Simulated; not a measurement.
# Heat capacity of AlRu from its phonons

AlRu (space group Pm3̄m, No. 221), with a = 2.975 Å. The phonons behind the curve were computed with PBEsol by linear response on a 4 × 4 × 4 mesh of wavevectors, at the computed lattice constants.

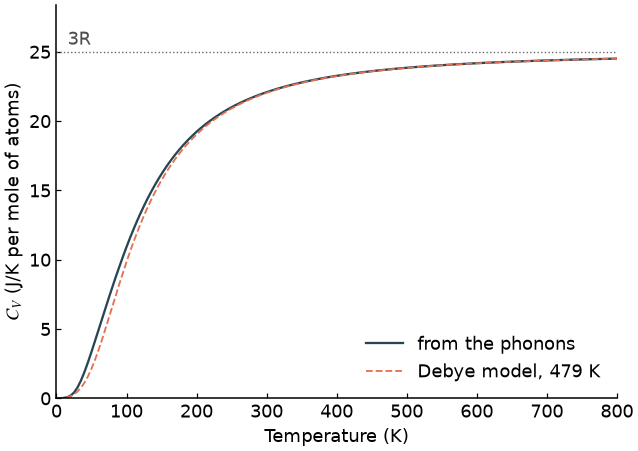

At 300 K the heat capacity is 22.1 J/K per mole of atoms, 89 % of the classical 3R = 24.9. Half of 3R is reached at 112 K and 90 % at 324 K. The highest phonon frequency is 363 cm⁻¹, which corresponds to 522 K: far below that temperature the stiffest modes are hardly excited. The dashed line is a Debye model with 479 K, taken from the second moment of the spectrum. It departs most near 65 K, where it is 1.5 J/K lower than the sum over the computed modes. All of this is harmonic, at constant volume.

Measured cost: 4.3 min on 4 threads of Arm Neoverse N1, shared host (DFPT phonons, PBEsol, AlRu, 2 atoms, k-mesh 12×12×12, cutoff 420 eV, q-mesh 4×4×4).
